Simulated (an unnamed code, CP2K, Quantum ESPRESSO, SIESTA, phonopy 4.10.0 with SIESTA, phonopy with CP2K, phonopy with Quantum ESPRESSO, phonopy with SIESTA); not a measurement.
# PtS2 (P-3m1): frozen phonons in the unit cell, part 2 of 3

Is this structure of PtS2 (P-3m1) stable at the zone centre, and do the programs agree?

Quantum ESPRESSO 7.5; DFT LDA, scalar-relativistic, plane waves, JTH PAW pseudopotentials (first level; the others are named where they enter).

So far, highest optical zone-centre mode (no LO-TO term) (cm⁻¹): step 5 (from forces to phonons, Quantum ESPRESSO LDA (own cell)) 342.

### 7. Displaced cells, SIESTA LDA SZP (own cell)

Level of this step: DFT LDA, numerical atomic orbitals (SZP), PseudoDojo norm-conserving pseudopotentials converted to PSML (SIESTA).

Contents of forces.py:

```python
import os
import numpy as np
from ase.io import read, write
from ase.units import Rydberg
from ase.calculators.siesta import Siesta
from ase.calculators.siesta.parameters import Species
from glob import glob

def calculator(label):
    return Siesta(label='siesta', directory=label, command='mpirun -n 4 siesta < PREFIX.fdf > PREFIX.out', xc='PW92', basis_set='SZP',
                  energy_shift=0.005 * Rydberg, mesh_cutoff=800 * Rydberg, spin='non-polarized', pseudo_path=os.path.abspath('pseudo'), symlink_pseudos=True,
                  species=[Species(symbol=e, basis_set='SZP', pseudopotential=e + '.psml') for e in ['Pt', 'S']],
                  fdf_arguments={'kgrid.MonkhorstPack': ['9 0 0 0.0', '0 9 0 0.0', '0 0 6 0.0'], 'SCF.DM.Tolerance': 1e-6, 'MaxSCFIterations': 200, 'SCF.MustConverge': True,
                                 'ElectronicTemperature': '0.01 eV', 'SCF.Mixer.Weight': 0.2, 'SCF.Mixer.History': 8, 'Diag.ParallelOverK': True,
                                 'Grid.CellSampling': ['0.5 0.5 0.0', '0.5 0.0 0.5', '0.0 0.5 0.5']})

forces = []
for name in sorted(glob('POSCAR-*')):
    atoms = read(name, format='vasp')
    atoms.calc = calculator(name.replace('POSCAR', 'disp'))
    forces.append(atoms.get_forces())
    print(name, 'energy', round(atoms.get_potential_energy(), 6), 'eV  largest force', round(float(abs(forces[-1]).max()), 5), 'eV/A', flush=True)
np.save('forces.npy', np.array(forces))
```

Contents of POSCAR:

```
Pt S 
 1.0000000000000000
     3.5741293171990955    0.0000000000000000    0.0000000000000000
    -1.7870646835995478    3.0952867706713896    0.0000000000000000
     0.0000000000000000    0.0000000000000000    4.4417399999999994
 Pt  S  
   1   2
Direct
  0.0000000000000000  0.0000000000000000  0.0000000000000000
  0.3333333333333334  0.6666666666666667  0.2753492000000000
  0.6666666666666666  0.3333333333333334  0.7246508000000000
```

Contents of displace.py:

```python
import phonopy
from phonopy.interface.calculator import read_crystal_structure, write_supercells_with_displacements

cell, info = read_crystal_structure('POSCAR', interface_mode='vasp')
ph = phonopy.Phonopy(cell, supercell_matrix=[1, 1, 1], primitive_matrix='P')
ph.generate_displacements(distance=0.01)
write_supercells_with_displacements('vasp', ph.supercell, ph.supercells_with_displacements)
ph.save('phonopy_disp.yaml')
print(len(ph.supercells_with_displacements), 'displaced supercells of', len(ph.supercell), 'atoms')
```

On the command line:

```sh
> python displace.py
> python forces.py
```

The program printed:

```text
POSCAR-001 energy -4157.597217 eV  largest force 0.15147 eV/A
POSCAR-002 energy -4157.597647 eV  largest force 0.09863 eV/A
POSCAR-003 energy -4157.59761 eV  largest force 0.10316 eV/A
```

Numbers from this step:

| Property | Result |
| --- | --- |
| net force left over, by displaced cell | 1.90e-4, 1.90e-4, 8.00e-5 eV/Å |

The largest force components lie between 0.099 and 0.15 eV/Å.

### 8. From forces to phonons, SIESTA LDA SZP (own cell)

Contents of phonons.py:

```python
import numpy as np
import phonopy

ph = phonopy.load('phonopy_disp.yaml', produce_fc=False, is_nac=False)
f = np.load('forces.npy')
ph.forces = f - f.mean(axis=1, keepdims=True)
ph.produce_force_constants()
ph.symmetrize_force_constants()
ph.run_qpoints([[0, 0, 0]])
print('THz', np.round(ph.qpoints.frequencies[0], 3))
ph.set_irreps([0, 0, 0], degeneracy_tolerance=0.05)
ph.show_irreps()
```

On the command line:

```sh
> python phonons.py
```

The program printed:

```text
THz [-0.     0.     0.     8.202  8.202  9.909  9.909  9.922 11.106]

-------------------------------
  Irreducible representations
-------------------------------
q-point: [0. 0. 0.]
Point group: -3m
Point group at q-point: -3m

Original rotation matrices:

     1         2         3         4         5         6
 --------  --------  --------  --------  --------  --------
  1  0  0  -1  0  0   0 -1  0   0  1  0  -1  1  0   1 -1  0
  0  1  0   0 -1  0   1 -1  0  -1  1  0  -1  0  0   1  0  0
  0  0  1   0  0 -1   0  0  1   0  0 -1   0  0  1   0  0 -1

     7         8         9        10        11        12
 --------  --------  --------  --------  --------  --------
  0  1  0   0 -1  0   1 -1  0  -1  1  0  -1  0  0   1  0  0
  1  0  0  -1  0  0   0 -1  0   0  1  0  -1  1  0   1 -1  0
  0  0 -1   0  0  1   0  0 -1   0  0  1   0  0 -1   0  0  1

Transformation matrix:

 1.000  0.000  0.000
 0.000  1.000  0.000
 0.000  0.000  1.000

Rotation matrices after transformation matrix:

     E         i        C3        S6        C3        S6
 --------  --------  --------  --------  --------  --------
  1  0  0  -1  0  0   0 -1  0   0  1  0  -1  1  0   1 -1  0
  0  1  0   0 -1  0   1 -1  0  -1  1  0  -1  0  0   1  0  0
  0  0  1   0  0 -1   0  0  1   0  0 -1   0  0  1   0  0 -1

    C2'       sgd       C2'       sgd       C2'       sgd
 --------  --------  --------  --------  --------  --------
  0  1  0   0 -1  0   1 -1  0  -1  1  0  -1  0  0   1  0  0
  1  0  0  -1  0  0   0 -1  0   0  1  0  -1  1  0   1 -1  0
  0  0 -1   0  0  1   0  0 -1   0  0  1   0  0 -1   0  0  1

Character table:

  1 (  -0.000): Not found. Try adjusting tolerance value in IRREPS.
    ( 3,   0.0) ( 3, 180.0) ( 0,   0.0) ( 0,   0.0) ( 0,   0.0) ( 0,   0.0)
    ( 1, 180.0) ( 1,   0.0) ( 1, 180.0) ( 1,   0.0) ( 1, 180.0) ( 1,   0.0)

  4 (   8.202): Eg
    ( 2,   0.0) ( 2,   0.0) ( 1, 180.0) ( 1, 180.0) ( 1, 180.0) ( 1, 180.0)
    ( 0,   0.0) ( 0,   0.0) ( 0,   0.0) ( 0,   0.0) ( 0,   0.0) ( 0,   0.0)

  6 (   9.909): Not found. Try adjusting tolerance value in IRREPS.
    ( 3,   0.0) ( 3, 180.0) ( 0,   0.0) ( 0,   0.0) ( 0,   0.0) ( 0,   0.0)
    ( 1, 180.0) ( 1,   0.0) ( 1, 180.0) ( 1,   0.0) ( 1, 180.0) ( 1,   0.0)

  9 (  11.106): A1g
    ( 1,   0.0) ( 1,   0.0) ( 1,   0.0) ( 1,   0.0) ( 1,   0.0) ( 1,   0.0)
    ( 1,   0.0) ( 1,   0.0) ( 1,   0.0) ( 1,   0.0) ( 1,   0.0) ( 1,   0.0)
```

Numbers from this step:

```
highest optical zone-centre mode (no LO-TO term) : 370.4 cm⁻¹
lowest optical zone-centre mode                  : 273.6 cm⁻¹
```

No LO-TO term; unit eigenvectors of the mass-weighted matrix. The modes at Γ (shares of kinetic energy by element, %):

```tsv
mode	frequency (cm⁻¹)	Pt %	S %
1	0.0	75	25
2	0.0	75	25
3	0.0	75	25
4	273.6	0	100
5	273.6	0	100
6	330.5	25	75
7	330.5	25	75
8	331.0	25	75
9	370.4	0	100
```

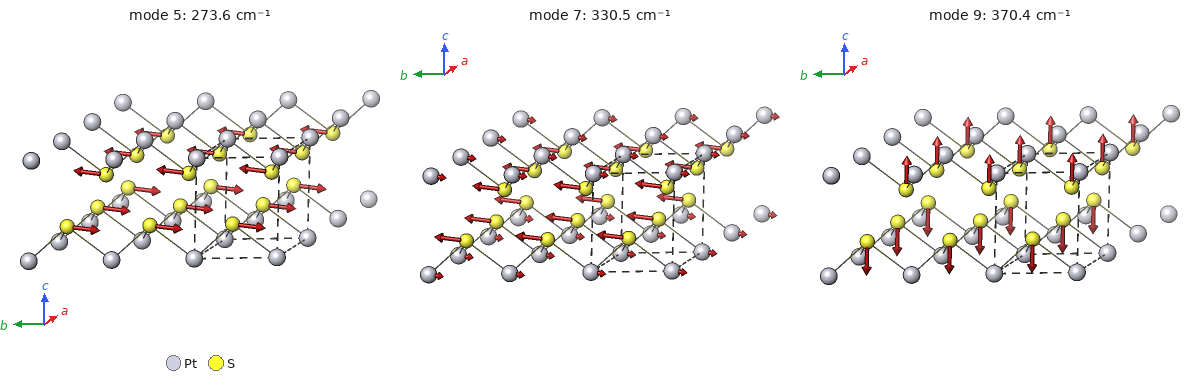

Displacement patterns of modes 5, 7 and 9 at Γ; arrows are exaggerated. Bonds to atoms that aren't drawn are left out. 3×3×1 cells are drawn. Some periodic images of atoms are drawn too.

The highest optical mode goes from 342 cm⁻¹ in the first level to 370 cm⁻¹, in a cell 1.4 % smaller, which alone would push it that way.

### 9. Side by side: Quantum ESPRESSO LDA JTH PAW 40 (own cell) and SIESTA LDA SZP (own cell)

Modes are matched by rank at each shared wavevector, so modes of unlike symmetry can be paired where their order differs.

Numbers from this step:

* root-mean-square difference: 19.42 cm⁻¹
* largest difference: 28.76 cm⁻¹

Mode numbers are those of the first run; the acoustic modes at Γ are left out. Frequencies side by side, by row:

```tsv
q (reciprocal lattice)	mode	Quantum ESPRESSO LDA JTH PAW 40 (own cell) (cm⁻¹)	SIESTA LDA SZP (own cell) (cm⁻¹)
0 0 0	4	294.1	273.6
0 0 0	5	294.1	273.6
0 0 0	6	313.8	330.5
0 0 0	7	313.8	330.5
0 0 0	8	324.8	331
0 0 0	9	341.7	370.4
```

The largest difference on the solved modes is 28.8 cm⁻¹, 8.4 % of the first level's highest frequency, between 342 and 370 cm⁻¹ as paired by rank.

### 10. The level's own cell, SIESTA LDA DZP

A level has its own equilibrium cell, which is sought here; levels that aren't relaxed below take the first one's cell. Strictly confined atomic orbitals (DZP) keep the basis small; forces then carry an error of the basis and a ripple from the real-space grid.

This step: DFT LDA, numerical atomic orbitals (DZP), PseudoDojo norm-conserving pseudopotentials converted to PSML (SIESTA 5.4.2).

Contents of relax.py:

```python
import os
import numpy as np
from ase.io import read, write
from ase.units import Rydberg
from ase.calculators.siesta import Siesta
from ase.calculators.siesta.parameters import Species
from ase.constraints import FixSymmetry
from ase.optimize import BFGS
from ase.filters import FrechetCellFilter

def calculator(label):
    return Siesta(label='siesta', directory=label, command='mpirun -n 4 siesta < PREFIX.fdf > PREFIX.out', xc='PW92', basis_set='DZP',
                  energy_shift=0.005 * Rydberg, mesh_cutoff=800 * Rydberg, spin='non-polarized', pseudo_path=os.path.abspath('pseudo'), symlink_pseudos=True,
                  species=[Species(symbol=e, basis_set='DZP', pseudopotential=e + '.psml') for e in ['Pt', 'S']],
                  fdf_arguments={'kgrid.MonkhorstPack': ['9 0 0 0.0', '0 9 0 0.0', '0 0 6 0.0'], 'SCF.DM.Tolerance': 1e-6, 'MaxSCFIterations': 200, 'SCF.MustConverge': True,
                                 'ElectronicTemperature': '0.01 eV', 'SCF.Mixer.Weight': 0.2, 'SCF.Mixer.History': 8, 'Diag.ParallelOverK': True,
                                 'Grid.CellSampling': ['0.5 0.5 0.0', '0.5 0.0 0.5', '0.0 0.5 0.5']})

atoms = read('POSCAR')
atoms.set_constraint(FixSymmetry(atoms, symprec=1e-3))
atoms.calc = calculator('relax')
opt = BFGS(FrechetCellFilter(atoms), trajectory='relax.traj')
if not opt.run(fmax=0.002, steps=80):
    raise RuntimeError('relaxation not converged')
print('cell', atoms.cell.cellpar().round(4), 'volume per atom', round(atoms.get_volume() / len(atoms), 4))
```

Contents of POSCAR:

```
Pt S 
 1.0000000000000000
     3.5630773245676002    0.0000000000000000    0.0000000000000000
    -1.7815386872837995    3.0857154642900761    0.0000000000000000
     0.0000000000000000    0.0000000000000000    4.5323853999999999
 Pt  S  
   1   2
Direct
  0.0000000000000000  0.0000000000000000  0.0000000000000000
  0.3333333333333333  0.6666666666666665  0.2624788000000000
  0.6666666666666667  0.3333333333333333  0.7375212000000000
```

On the command line:

```sh
> python relax.py
```

The program printed:

```text
[clock times left out]
Step          Energy          fmax
BFGS:    0    -4157.899559        0.488176
BFGS:    1    -4157.906645        0.344204
BFGS:    2    -4157.912729        0.105560
[...]
BFGS:   11    -4157.920057        0.019338
BFGS:   12    -4157.920091        0.001318
cell [  3.5708   3.5708   4.4191  90.      90.     120.    ] volume per atom 16.2655
```

Step by step:

```tsv
step	energy less that of the first step (eV)	largest force (eV/Å)	volume (Å³)
1	0.0000	0.4882	49.83
2	-0.0071	0.3439	49.98
3	-0.0132	0.0766	50.18
4	-0.0139	0.0452	50.13
5	-0.0163	0.0412	49.72
6	-0.0170	0.0346	49.48
7	-0.0173	0.0073	49.34
8	-0.0177	0.0184	49.23
9	-0.0184	0.0531	49.05
10	-0.0195	0.0703	48.82
11	-0.0203	0.0434	48.65
12	-0.0205	0.0198	48.75
13	-0.0205	0.0014	48.80
```

```tsv
conventional cell, symmetrised	before	after	change
a (Å)	3.563	3.571	+0.2 %
b (Å)	3.563	3.571	+0.2 %
c (Å)	4.532	4.419	-2.5 %
volume (Å³/atom)	16.61	16.27	-2.1 %
```

The atoms that moved most (Å, as changes of fractional coordinates times the final cell):

```tsv
atom	dx	dy	dz	length
S2	0.000	0.000	0.052	0.052
S3	0.000	0.000	-0.052	0.052
```

The relaxed structure:

```cif
data_structure
_symmetry_space_group_name_H-M 'P 1'
_symmetry_Int_Tables_number 1
_cell_length_a 3.5708
_cell_length_b 3.5708
_cell_length_c 4.4191
_cell_angle_alpha 90.000
_cell_angle_beta 90.000
_cell_angle_gamma 120.000
_cell_volume 48.80
loop_
_atom_site_label
_atom_site_type_symbol
_atom_site_fract_x
_atom_site_fract_y
_atom_site_fract_z
_atom_site_occupancy
Pt1 Pt 0.00000 0.00000 0.00000 1
S2 S 0.33333 0.66667 0.27433 1
S3 S 0.66667 0.33333 0.72567 1
```

Worked out from the results:

| Quantity | Value |
| --- | --- |
| volume per atom | 16.27 Å³ |

Its volume is 2.1 % below that of the first level.

### 11. Forces on displaced atoms, SIESTA LDA DZP (own cell)

forces.py: that of step 7 with these lines changed.

```diff
@@ -9,5 +9,5 @@
 def calculator(label):
-    return Siesta(label='siesta', directory=label, command='mpirun -n 4 siesta < PREFIX.fdf > PREFIX.out', xc='PW92', basis_set='SZP',
+    return Siesta(label='siesta', directory=label, command='mpirun -n 4 siesta < PREFIX.fdf > PREFIX.out', xc='PW92', basis_set='DZP',
                   energy_shift=0.005 * Rydberg, mesh_cutoff=800 * Rydberg, spin='non-polarized', pseudo_path=os.path.abspath('pseudo'), symlink_pseudos=True,
-                  species=[Species(symbol=e, basis_set='SZP', pseudopotential=e + '.psml') for e in ['Pt', 'S']],
+                  species=[Species(symbol=e, basis_set='DZP', pseudopotential=e + '.psml') for e in ['Pt', 'S']],
                   fdf_arguments={'kgrid.MonkhorstPack': ['9 0 0 0.0', '0 9 0 0.0', '0 0 6 0.0'], 'SCF.DM.Tolerance': 1e-6, 'MaxSCFIterations': 200, 'SCF.MustConverge': True,
```

Contents of POSCAR:

```
Pt S 
 1.0000000000000000
     3.5707837525291453    0.0000000000000000    0.0000000000000000
    -1.7853918762645726    3.0923894411109658    0.0000000000000000
     0.0000000000000000    0.0000000000000000    4.4190788000000003
 Pt  S  
   1   2
Direct
  0.0000000000000000  0.0000000000000000  0.0000000000000000
  0.3333333333333333  0.6666666666666666  0.2743322000000000
  0.6666666666666666  0.3333333333333333  0.7256678000000000
```

displace.py is that of step 7.

On the command line:

```sh
> python displace.py
> python forces.py
```

The program printed:

```text
POSCAR-001 energy -4157.918702 eV  largest force 0.13999 eV/A
POSCAR-002 energy -4157.919095 eV  largest force 0.09271 eV/A
POSCAR-003 energy -4157.919054 eV  largest force 0.09736 eV/A
```

Numbers from this step:

```
net force left over, by displaced cell : 2.00e-4, 1.90e-4, 6.00e-5 eV/Å
```

The largest force components lie between 0.093 and 0.14 eV/Å.

### 12. From forces to phonons, SIESTA LDA DZP (own cell)

phonons.py is that of step 8.

On the command line:

```sh
> python phonons.py
```

The program printed:

```text
THz [-0.     0.     0.     7.73   7.73   9.407  9.407  9.549 10.847]

-------------------------------
  Irreducible representations
-------------------------------
q-point: [0. 0. 0.]
Point group: -3m
Point group at q-point: -3m

Original rotation matrices:

     1         2         3         4         5         6
 --------  --------  --------  --------  --------  --------
  1  0  0  -1  0  0   0 -1  0   0  1  0  -1  1  0   1 -1  0
  0  1  0   0 -1  0   1 -1  0  -1  1  0  -1  0  0   1  0  0
  0  0  1   0  0 -1   0  0  1   0  0 -1   0  0  1   0  0 -1

     7         8         9        10        11        12
 --------  --------  --------  --------  --------  --------
[...]
Transformation matrix:

 1.000  0.000  0.000
 0.000  1.000  0.000
 0.000  0.000  1.000

Rotation matrices after transformation matrix:

     E         i        C3        S6        C3        S6
 --------  --------  --------  --------  --------  --------
[...]
C2'       sgd       C2'       sgd       C2'       sgd
 --------  --------  --------  --------  --------  --------
[...]
1  0  0  -1  0  0   0 -1  0   0  1  0  -1  1  0   1 -1  0
  0  0 -1   0  0  1   0  0 -1   0  0  1   0  0 -1   0  0  1

Character table:

  1 (  -0.000): Not found. Try adjusting tolerance value in IRREPS.
    ( 3,   0.0) ( 3, 180.0) ( 0,   0.0) ( 0,   0.0) ( 0,   0.0) ( 0,   0.0)
    ( 1, 180.0) ( 1,   0.0) ( 1, 180.0) ( 1,   0.0) ( 1, 180.0) ( 1,   0.0)

  4 (   7.730): Eg
    ( 2,   0.0) ( 2,   0.0) ( 1, 180.0) ( 1, 180.0) ( 1, 180.0) ( 1, 180.0)
[...]
6 (   9.407): Eu
[...]
8 (   9.549): A2u
[...]
9 (  10.847): A1g
    ( 1,   0.0) ( 1,   0.0) ( 1,   0.0) ( 1,   0.0) ( 1,   0.0) ( 1,   0.0)
    ( 1,   0.0) ( 1,   0.0) ( 1,   0.0) ( 1,   0.0) ( 1,   0.0) ( 1,   0.0)
```

Numbers from this step:

| Item | Value |
| --- | --- |
| highest optical zone-centre mode (no LO-TO term) | 361.8 cm⁻¹ |
| lowest optical zone-centre mode | 257.8 cm⁻¹ |

No LO-TO term; unit eigenvectors of the mass-weighted matrix. The modes at Γ (shares of kinetic energy by element, %):

```tsv
mode	frequency (cm⁻¹)	Pt %	S %
1	0.0	75	25
2	0.0	75	25
3	0.0	75	25
4	257.8	0	100
5	257.8	0	100
6	313.8	25	75
7	313.8	25	75
8	318.5	25	75
9	361.8	0	100
```

The highest optical mode goes from 342 cm⁻¹ in the first level to 362 cm⁻¹, in a cell 2.1 % smaller, which alone would push it that way.

### 13. The two compared: Quantum ESPRESSO LDA JTH PAW 40 (own cell) and SIESTA LDA DZP (own cell)

Modes are paired by rank here, not by symmetry.

Worked out from the results:

| Property | Result |
| --- | --- |
| root-mean-square difference | 22.61 cm⁻¹ |
| largest difference | 36.21 cm⁻¹ |

Mode numbers are those of the first run; the acoustic modes at Γ are left out. Frequencies side by side, by row:

```tsv
q (reciprocal lattice)	mode	Quantum ESPRESSO LDA JTH PAW 40 (own cell) (cm⁻¹)	SIESTA LDA DZP (own cell) (cm⁻¹)
0 0 0	4	294.1	257.8
0 0 0	5	294.1	257.8
0 0 0	6	313.8	313.8
0 0 0	7	313.8	313.8
0 0 0	8	324.8	318.5
0 0 0	9	341.7	361.8
```

The largest difference on the solved modes is 36.2 cm⁻¹, 11 % of the first level's highest frequency, between 294 and 258 cm⁻¹ as paired by rank.

### 14. Relaxing the atoms, CP2K GFN1-xTB

The cell is kept, and the atoms are brought to rest at this level, so that the force constants belong to its own geometry. Extended tight binding keeps a minimal basis and fitted matrix elements, to save cost against DFT; its parameters were fitted to molecules.

This step: GFN1-xTB tight binding, periodic (CP2K 2026.2).

Contents of relax.py:

```python
import os
import numpy as np
from ase.io import read, write
from ase.calculators.cp2k import CP2K
from ase.constraints import FixSymmetry
from ase.optimize import BFGS

INP = '''&FORCE_EVAL
 &DFT
  &QS
   METHOD xTB
   EPS_DEFAULT 1E-12
   &XTB
    GFN_TYPE 1
    DO_EWALD T
    CHECK_ATOMIC_CHARGES F
   &END
  &END
  &POISSON
   &EWALD
    EWALD_TYPE SPME
    ALPHA 1.0
    GMAX 75
   &END
  &END
  &KPOINTS
   SCHEME MONKHORST-PACK 9 9 6
   GAMMA_CENTERED T
  &END
  &SCF
   EPS_SCF 1E-6
   SCF_GUESS ATOMIC
   ADDED_MOS 8
   &DIAGONALIZATION
   &END
   &MIXING
    METHOD BROYDEN_MIXING
    ALPHA 0.2
    NBUFFER 10
   &END
   &SMEAR
    METHOD FERMI_DIRAC
    ELECTRONIC_TEMPERATURE 300
   &END
  &END
 &END
&END'''

def calculator(label):
    return CP2K(command='mpirun -n 4 cp2k.psmp -s', label=label, xc=None, basis_set=None, basis_set_file=None, potential_file=None,
                pseudo_potential=None, cutoff=None, max_scf=200, poisson_solver=None, stress_tensor=False, print_level='MEDIUM', inp=INP)

atoms = read('POSCAR')
atoms.set_constraint(FixSymmetry(atoms, symprec=1e-3))
atoms.calc = calculator('relax')
opt = BFGS(atoms, trajectory='relax.traj')
if not opt.run(fmax=0.002, steps=80):
    raise RuntimeError('relaxation not converged')
print('cell', atoms.cell.cellpar().round(4), 'volume per atom', round(atoms.get_volume() / len(atoms), 4))
```

Contents of POSCAR:

```
Pt S 
 1.0000000000000000
     3.5630773245676002    0.0000000000000000    0.0000000000000000
    -1.7815386872837995    3.0857154642900761    0.0000000000000000
     0.0000000000000000    0.0000000000000000    4.5323853999999999
 Pt  S  
   1   2
Direct
  0.0000000000000000  0.0000000000000000  0.0000000000000000
  0.3333333333333333  0.6666666666666665  0.2624788000000000
  0.6666666666666667  0.3333333333333333  0.7375212000000000
```

On the command line:

```sh
> python relax.py
```

The program printed:

```text
[clock times left out]
Step          Energy          fmax
BFGS:    0     -323.326470        1.110286
BFGS:    1     -323.359780        0.986698
BFGS:    2     -323.499581        0.155829
BFGS:    3     -323.503739        0.020516
BFGS:    4     -323.503815        0.000731
cell [  3.5631   3.5631   4.5324  90.      90.     120.    ] volume per atom 16.6107
```

The steps of the relaxation:

```tsv
step	energy less that of the first step (eV)	largest force (eV/Å)
1	0.0000	1.1103
2	-0.0333	0.9867
3	-0.1731	0.1558
4	-0.1773	0.0205
5	-0.1773	0.0007
```

The atoms that moved most (Å):

```tsv
atom	dx	dy	dz	length
S2	0.000	0.000	0.170	0.170
S3	0.000	0.000	-0.170	0.170
```

The relaxed structure:

```xyz
3
Lattice="3.5631 0.0000 0.0000 -1.7815 3.0857 0.0000 0.0000 0.0000 4.5324" Properties=species:S:1:pos:R:3 pbc="T T T"
Pt    0.0000    0.0000    0.0000
S     0.0000    2.0571    1.3595
S     1.7815    1.0286    3.1729
```

Numbers from this step:

```yaml
volume_per_atom: 16.61 Å³
```

The free energy falls by 59.1 meV an atom, and the optimiser's largest gradient ends at 7.3e-4 eV/Å.

(Part 2 of 3 ends here.)

[Host names and launcher messages were left out of these logs when they were recorded.]

[Logs are printed without paths, hosts, clocks, repeated set-up lines and the standing remarks that a program may print on its own settings, such as how far it seeks lower states.]

[Hosts, paths, dates, database ids (printed as entryN), source tags and the programs' standing remarks are cut or masked in the printed files.]
